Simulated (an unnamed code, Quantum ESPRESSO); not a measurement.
# KI: band edges in two programs

Aim: do two plane-wave programs agree on the gap, masses and deformation potentials of KI?

Calculated with Quantum ESPRESSO 7.5 and the unnamed code; DFT LDA, scalar-relativistic, plane waves, PseudoDojo norm-conserving pseudopotentials.

### 1. Starting point

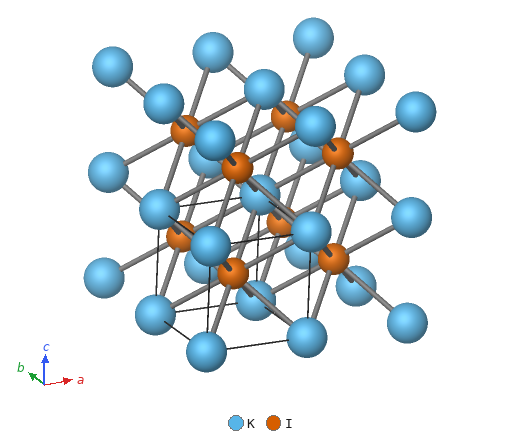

Start, viewed slightly off an axis; potassium blue, iodine orange. 2×2×2 cells are drawn. Some periodic images of atoms are drawn too.

Coordinates:

```cif
data_structure
_symmetry_space_group_name_H-M 'P 1'
_symmetry_Int_Tables_number 1
_cell_length_a 4.1210
_cell_length_b 4.1210
_cell_length_c 4.1210
_cell_angle_alpha 90.000
_cell_angle_beta 90.000
_cell_angle_gamma 90.000
_cell_volume 69.99
loop_
_atom_site_label
_atom_site_type_symbol
_atom_site_fract_x
_atom_site_fract_y
_atom_site_fract_z
_atom_site_occupancy
K1 K 0.00000 0.00000 0.00000 1
I2 I 0.50000 0.50000 0.50000 1
```

### 2. Ground state, Quantum ESPRESSO

The self-consistent density of the unstrained cell, on which its band runs build.

scf.in reads:

```
&control
   calculation = 'scf'
   prefix = 'x'
   outdir = './tmp'
   pseudo_dir = './pseudo'
   tprnfor = .true.
   tstress = .true.
/
&system
   ibrav = 0
   nat = 2
   ntyp = 2
   ecutwfc = 72.0
   occupations = 'fixed'
   nbnd = 10
/
&electrons
   conv_thr = 1.0d-12
   mixing_beta = 0.7
   electron_maxstep = 100
/
ATOMIC_SPECIES
 K      39.0983  K.upf
 I     126.9045  I.upf
CELL_PARAMETERS angstrom
     4.120998031    0.000000000    0.000000000
     0.000000000    4.120998031    0.000000000
     0.000000000    0.000000000    4.120998031
ATOMIC_POSITIONS crystal
 K      0.000000000   0.000000000   0.000000000
 I      0.500000000   0.500000000   0.500000000
K_POINTS automatic
 6 6 6 0 0 0
```

Run with:

```console
OMP_NUM_THREADS=1 mpirun -n 4 pw.x -nk 4 -in scf.in > scf.out
```

Log:

```text
Program PWSCF v.7.5

     This program is part of the open-source Quantum ESPRESSO suite
     for quantum simulation of materials; please cite
         "P. Giannozzi et al., J. Phys.:Condens. Matter 21 395502 (2009);
         "P. Giannozzi et al., J. Phys.:Condens. Matter 29 465901 (2017);
         "P. Giannozzi et al., J. Chem. Phys. 152 154105 (2020);
     in publications or presentations arising from this work. More details at

     Message from routine setup:
     using ibrav=0 with symmetry is DISCOURAGED, use correct ibrav instead

     G-vector sticks info
     --------------------
     sticks:   dense  smooth     PW     G-vecs:    dense   smooth      PW
     Sum        1389    1389    405                39007    39007    6187

     Using Slab Decomposition

     bravais-lattice index     =            0
     lattice parameter (alat)  =       7.7876  a.u.
     unit-cell volume          =     472.2846 (a.u.)^3
     number of atoms/cell      =            2
     number of atomic types    =            2
     number of electrons       =        16.00
     number of Kohn-Sham states=           10
     kinetic-energy cutoff     =      72.0000  Ry
     charge density cutoff     =     288.0000  Ry
     scf convergence threshold =      1.0E-12
     mixing beta               =       0.7000
     number of iterations used =            8  plain     mixing
     Exchange-correlation= SLA  PW   NOGX NOGC
                           (   1   4   0   0   0   0   0)

     celldm(1)=   7.787558  celldm(2)=   0.000000  celldm(3)=   0.000000
     celldm(4)=   0.000000  celldm(5)=   0.000000  celldm(6)=   0.000000

     crystal axes: (cart. coord. in units of alat)
               a(1) = (   1.000000   0.000000   0.000000 )
               a(2) = (   0.000000   1.000000   0.000000 )
               a(3) = (   0.000000   0.000000   1.000000 )

     reciprocal axes: (cart. coord. in units 2 pi/alat)
               b(1) = (  1.000000  0.000000  0.000000 )
               b(2) = (  0.000000  1.000000  0.000000 )
               b(3) = (  0.000000  0.000000  1.000000 )

     PseudoPot. # 1 for K  read from file:
     ./pseudo/K.upf
     Pseudo is Norm-conserving + core correction, Zval =  9.0
     Using radial grid of 2170 points,  6 beta functions with:
                l(1) =   0
                l(2) =   0
                l(3) =   1
                l(4) =   1
                l(5) =   2
                l(6) =   2

     PseudoPot. # 2 for I  read from file:
     ./pseudo/I.upf
     Pseudo is Norm-conserving + core correction, Zval =  7.0
     Using radial grid of 1182 points,  6 beta functions with:
                l(1) =   0
                l(2) =   0
                l(3) =   1
                l(4) =   1
                l(5) =   2
                l(6) =   2

     atomic species   valence    mass     pseudopotential
     K                 9.00    39.09830     K ( 1.00)
     I                 7.00   126.90450     I ( 1.00)

     48 Sym. Ops., with inversion, found

   Cartesian axes

     site n.     atom                  positions (alat units)
         1        K      tau(   1) = (   0.0000000   0.0000000   0.0000000  )
         2        I      tau(   2) = (   0.5000000   0.5000000   0.5000000  )

     number of k points=    20
                       cart. coord. in units 2pi/alat
        k(    1) = (   0.0000000   0.0000000   0.0000000), wk =   0.0092593
        k(    2) = (   0.0000000   0.0000000   0.1666667), wk =   0.0555556
        k(    3) = (   0.0000000   0.0000000   0.3333333), wk =   0.0555556
        k(    4) = (   0.0000000   0.0000000  -0.5000000), wk =   0.0277778
        k(    5) = (   0.0000000   0.1666667   0.1666667), wk =   0.1111111
        k(    6) = (   0.0000000   0.1666667   0.3333333), wk =   0.2222222
        k(    7) = (   0.0000000   0.1666667  -0.5000000), wk =   0.1111111
        k(    8) = (   0.0000000   0.3333333   0.3333333), wk =   0.1111111
        k(    9) = (   0.0000000   0.3333333  -0.5000000), wk =   0.1111111
        k(   10) = (   0.0000000  -0.5000000  -0.5000000), wk =   0.0277778
        k(   11) = (   0.1666667   0.1666667   0.1666667), wk =   0.0740741
        k(   12) = (   0.1666667   0.1666667   0.3333333), wk =   0.2222222
        k(   13) = (   0.1666667   0.1666667  -0.5000000), wk =   0.1111111
        k(   14) = (   0.1666667   0.3333333   0.3333333), wk =   0.2222222
        k(   15) = (   0.1666667   0.3333333  -0.5000000), wk =   0.2222222
        k(   16) = (   0.1666667  -0.5000000  -0.5000000), wk =   0.0555556
        k(   17) = (   0.3333333   0.3333333   0.3333333), wk =   0.0740741
        k(   18) = (   0.3333333   0.3333333  -0.5000000), wk =   0.1111111
        k(   19) = (   0.3333333  -0.5000000  -0.5000000), wk =   0.0555556
        k(   20) = (  -0.5000000  -0.5000000  -0.5000000), wk =   0.0092593

     Dense  grid:    39007 G-vectors     FFT dimensions: (  45,  45,  45)

     Initial potential from superposition of free atoms

     starting charge      15.9839, renormalised to      16.0000
     Starting wfcs are    9 randomized atomic wfcs +    1 random wfcs

     per-process dynamical memory:    26.5 Mb

     Self-consistent Calculation

     iteration #  1     ecut=    72.00 Ry     beta= 0.70
     Davidson diagonalization with overlap
     ethr =  1.00E-02,  avg # of iterations =  4.7

     Threshold (ethr) on eigenvalues was too large:
     Diagonalizing with lowered threshold

     Davidson diagonalization with overlap
     ethr =  1.47E-04,  avg # of iterations =  5.2

     total energy              =     -86.08028616 Ry
     estimated scf accuracy    <       0.01921481 Ry

     iteration #  2     ecut=    72.00 Ry     beta= 0.70
     Davidson diagonalization with overlap
     ethr =  1.20E-04,  avg # of iterations =  3.2

     total energy              =     -86.08516722 Ry
     estimated scf accuracy    <       0.00226013 Ry

     iteration #  3     ecut=    72.00 Ry     beta= 0.70
     Davidson diagonalization with overlap
     ethr =  1.41E-05,  avg # of iterations =  5.3

     total energy              =     -86.08566338 Ry
     estimated scf accuracy    <       0.00006483 Ry

     iteration #  4     ecut=    72.00 Ry     beta= 0.70
     Davidson diagonalization with overlap
     ethr =  4.05E-07,  avg # of iterations =  4.5

     total energy              =     -86.08570279 Ry
     estimated scf accuracy    <       0.00000244 Ry

     iteration #  5     ecut=    72.00 Ry     beta= 0.70
     Davidson diagonalization with overlap
     ethr =  1.52E-08,  avg # of iterations =  3.2

     total energy              =     -86.08570373 Ry
     estimated scf accuracy    <       0.00000009 Ry

     iteration #  6     ecut=    72.00 Ry     beta= 0.70
     Davidson diagonalization with overlap
     ethr =  5.58E-10,  avg # of iterations =  3.5

     total energy              =     -86.08570374 Ry
     estimated scf accuracy    <       0.00000004 Ry

     iteration #  7     ecut=    72.00 Ry     beta= 0.70
     Davidson diagonalization with overlap
     ethr =  2.28E-10,  avg # of iterations =  2.0

     total energy              =     -86.08570374 Ry
     estimated scf accuracy    <          3.8E-11 Ry

     iteration #  8     ecut=    72.00 Ry     beta= 0.70
     Davidson diagonalization with overlap
     ethr =  2.40E-13,  avg # of iterations =  6.8

     total energy              =     -86.08570374 Ry
     estimated scf accuracy    <          2.9E-11 Ry

     iteration #  9     ecut=    72.00 Ry     beta= 0.70
     Davidson diagonalization with overlap
     ethr =  1.81E-13,  avg # of iterations =  2.6

     End of self-consistent calculation

          k = 0.0000 0.0000 0.0000 (  4945 PWs)   bands (ev):

   -25.2511  -8.9003  -8.9003  -8.9003  -7.8987   3.2881   3.2881   3.2881
     7.0461   8.0068

          k = 0.0000 0.0000 0.1667 (  4873 PWs)   bands (ev):

   -25.2488  -9.0065  -8.8952  -8.8952  -7.7510   2.4670   3.3014   3.3014
     7.6562   8.2239

          k = 0.0000 0.0000 0.3333 (  4869 PWs)   bands (ev):

   -25.2442  -9.1731  -8.8849  -8.8849  -7.4907   1.3453   3.3272   3.3272
     8.6232   8.8525

          k = 0.0000 0.0000-0.5000 (  4918 PWs)   bands (ev):

   -25.2419  -9.2435  -8.8797  -8.8797  -7.3675   0.8958   3.3396   3.3396
     9.2813   9.5347

          k = 0.0000 0.1667 0.1667 (  4881 PWs)   bands (ev):

   -25.2465  -9.0293  -8.9353  -8.8904  -7.6529   2.3955   2.7154   3.3327
     8.1487   8.7813

          k = 0.0000 0.1667 0.3333 (  4876 PWs)   bands (ev):

   -25.2420  -9.1387  -8.9315  -8.8808  -7.4690   1.4785   2.7413   3.3961
     8.8979   9.0376

          k = 0.0000 0.1667-0.5000 (  4874 PWs)   bands (ev):

   -25.2397  -9.1955  -8.9206  -8.8761  -7.3794   1.0633   2.8117   3.4282
     9.0813   9.4545

          k = 0.0000 0.3333 0.3333 (  4877 PWs)   bands (ev):

   -25.2376  -9.0833  -9.0052  -8.8728  -7.4275   1.6841   1.9464   3.5429
     8.2630   9.2209

          k = 0.0000 0.3333-0.5000 (  4864 PWs)   bands (ev):

   -25.2354  -9.0941  -9.0009  -8.8688  -7.4074   1.4382   1.9938   3.6213
     7.8229   9.3408

          k = 0.0000-0.5000-0.5000 (  4844 PWs)   bands (ev):

   -25.2333  -9.0402  -9.0402  -8.8651  -7.4239   1.6542   1.6542   3.7277
     7.2549   9.2460

          k = 0.1667 0.1667 0.1667 (  4860 PWs)   bands (ev):

   -25.2443  -9.0346  -8.9293  -8.9293  -7.5819   2.4212   2.7353   2.7353
     8.8548   9.2600

          k = 0.1667 0.1667 0.3333 (  4878 PWs)   bands (ev):

   -25.2398  -9.1083  -8.9330  -8.9171  -7.4443   1.5981   2.7752   2.8111
     9.3266   9.3923

          k = 0.1667 0.1667-0.5000 (  4874 PWs)   bands (ev):

   -25.2376  -9.1559  -8.9201  -8.9111  -7.3758   1.1976   2.7952   2.9418
     9.3313   9.3762

          k = 0.1667 0.3333 0.3333 (  4889 PWs)   bands (ev):

   -25.2355  -9.0603  -8.9973  -8.9116  -7.3944   1.7819   1.9530   2.9161
     8.5556  10.1439

          k = 0.1667 0.3333-0.5000 (  4868 PWs)   bands (ev):

   -25.2334  -9.0738  -8.9934  -8.9053  -7.3690   1.4893   2.0029   2.9922
     8.1128   9.8189

          k = 0.1667-0.5000-0.5000 (  4896 PWs)   bands (ev):

   -25.2312  -9.0313  -9.0313  -8.9005  -7.3660   1.6504   1.6504   3.0501
     7.6232   9.9532

          k = 0.3333 0.3333 0.3333 (  4875 PWs)   bands (ev):

   -25.2313  -9.0201  -8.9814  -8.9814  -7.3246   1.9654   1.9654   1.9999
     8.9307   9.4343

          k = 0.3333 0.3333-0.5000 (  4850 PWs)   bands (ev):

   -25.2292  -9.0334  -8.9822  -8.9734  -7.2875   1.5910   1.9712   2.0979
     8.6392   9.1981

          k = 0.3333-0.5000-0.5000 (  4824 PWs)   bands (ev):

   -25.2272  -9.0133  -9.0133  -8.9700  -7.2441   1.6417   1.6417   2.0478
     8.5516   9.4279

          k =-0.5000-0.5000-0.5000 (  4776 PWs)   bands (ev):

   -25.2251  -9.0043  -9.0043  -9.0043  -7.1797   1.6366   1.6366   1.6366
     9.2184   9.2184

     highest occupied, lowest unoccupied level (ev):     3.7277    7.0461

!    total energy              =     -86.08570374 Ry
     estimated scf accuracy    <          2.7E-13 Ry

     The total energy is the sum of the following terms:
     one-electron contribution =     -21.08831212 Ry
     hartree contribution      =      15.81165538 Ry
     xc contribution           =     -20.47015433 Ry
     ewald contribution        =     -60.33889267 Ry

     convergence has been achieved in   9 iterations

     Forces acting on atoms (cartesian axes, Ry/au):

     atom    1 type  1   force =     0.00000000    0.00000000    0.00000000
     atom    2 type  2   force =     0.00000000    0.00000000    0.00000000

     Total force =     0.000000     Total SCF correction =     0.000000

     Computing stress (Cartesian axis) and pressure

          total   stress  (Ry/bohr**3)                   (kbar)     P=       -0.04
  -0.00000024   0.00000000   0.00000000           -0.04        0.00        0.00
   0.00000000  -0.00000024   0.00000000            0.00       -0.04        0.00
   0.00000000   0.00000000  -0.00000024            0.00        0.00       -0.04

     Writing all to output data dir ./tmp/x.save/ :
     XML data file, charge density, pseudopotentials, collected wavefunctions

   JOB DONE.
```

The job ended after 5.9 s (4 MPI ranks of Arm Neoverse V1, shared host; peak memory 0.08 GiB).

Numbers from this step:

```
free energy                  : -1171.2557 eV
energy per atom              : -585.6278 eV
volume per atom              : 34.99 Å³
pressure                     : -0.004 GPa
gap on the ground-state mesh : 3.318 eV
```

At this level the gap is 3.32 eV on the k-mesh of the self-consistent run, which can miss the band edges.

(Continued in part 2 of 4.)

[Launcher and loader lines and one remark on files are left out of these logs.]

[Logs are printed without paths, hosts, clocks, repeated set-up lines and the standing remarks that a program may print on its own settings, such as how far it seeks lower states.]

[Hosts, paths, dates, database ids (printed as entryN), source tags and the programs' standing remarks are cut or masked in the printed files.]
